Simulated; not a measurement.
# Which axis? Three views of MgCr₂O₄

MgCr₂O₄ (space group I4₁/amd, No. 141); a = 5.926 Å and c = 8.109 Å. Cell and atoms were relaxed with PBEsol.

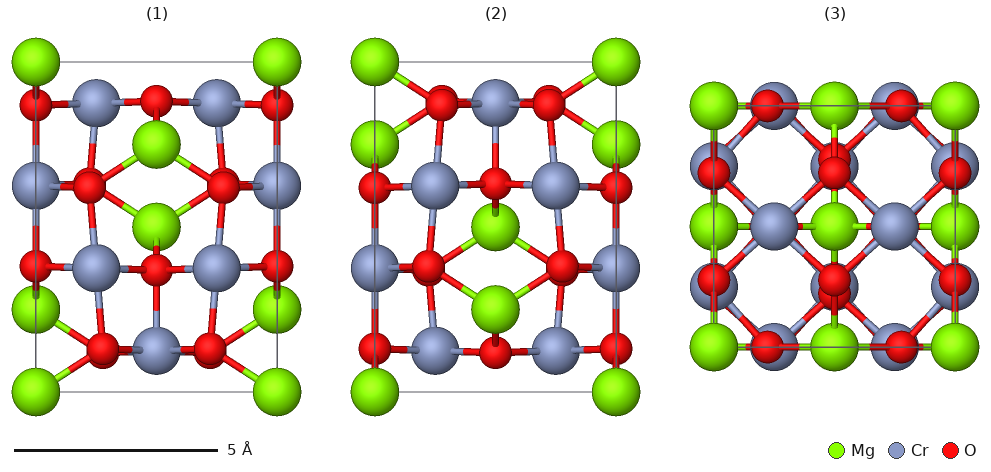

## Exercises

1. Which panel looks down c?

## Answers

1. Panel (3). Down c the outline of a tetragonal cell is a square, 5.93 Å on a side. The other two show rectangles of 5.93 by 8.11 Å.

Atoms that lie behind one another merge in such a view: the 49 balls drawn show at 29 places down a, 29 places down b and 45 places down c.

Cost of the run (cell relaxation, PBEsol, spin-polarised, MgCr2O4, 14 atoms, k-mesh 6×6×6, cutoff 420 eV): 2.4 min of wall time on 4 threads of Arm Neoverse V2, shared host.
